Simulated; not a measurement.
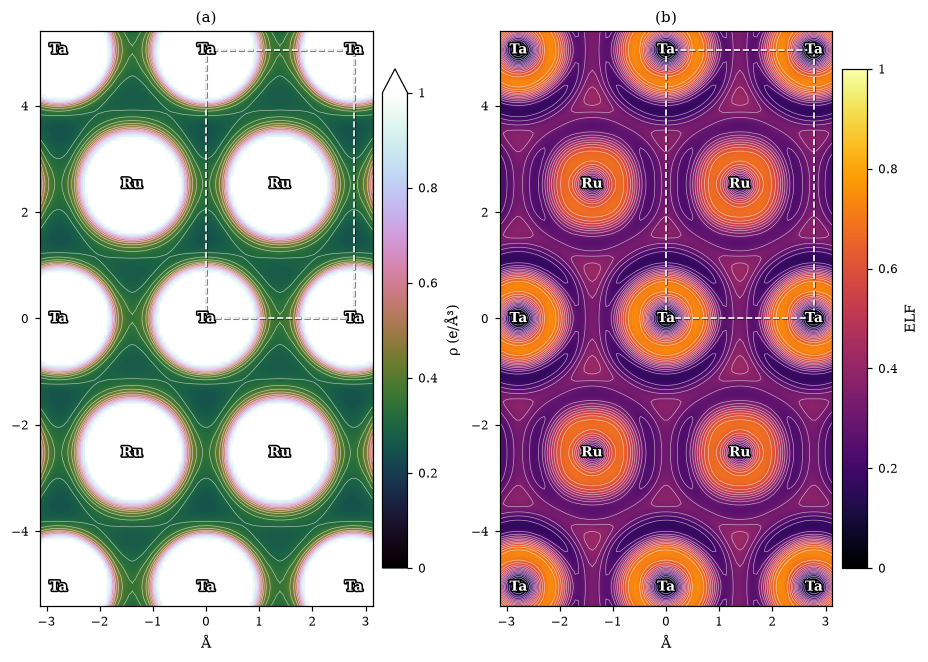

Figure 1: TaRu. (a) valence pseudo-density; (b) electron localisation function on the (011) plane of the conventional cell.

Space group P4/mmm; computed pressure about −12 GPa in this cell; computed without spin polarisation.

Level of theory: DFT PBEsol, scalar-relativistic, plane waves, PAW.

Core electrons are frozen (PAW), and the valence fields are smoothed inside the atomic spheres.

Question: Read the bonding off the picture.

Answer:
- The plane passes through Ta and Ru nuclei.
- Ta–Ta (2.78 Å): ρ is about 0.35 e/Å³ halfway; the ELF is about 0.35 at the midpoint.
- Ru–Ru (2.78 Å): the density is about 0.34 e/Å³ at the midpoint; the ELF is about 0.30 at the midpoint.
- Ta–Ru (2.88 Å): ρ is about 0.3 e/Å³ halfway; the ELF is about 0.30 at the midpoint.
- Between the atoms the lowest density in this plane is 0.25 e/Å³.
- The features right at Ta and Ru lie inside the PAW spheres, where the map follows smoothed inner orbitals and isn't to be read closely.

Question: Metal or insulator at this level of theory?

Answer: It is gapless in this calculation (a metal or semimetal).

Cost: the PBEsol single point behind this (2 atoms in its input) took 28 s of wall time on one thread of Arm Neoverse N1, with a peak memory of 0.46 GiB. Command: `dft run input.yaml --threads 1 --pin off --max-ram 2048MiB --backend cpu --events-out ev --progress --plain --runs-dir out`. The host was shared with other jobs. The program was a development build.
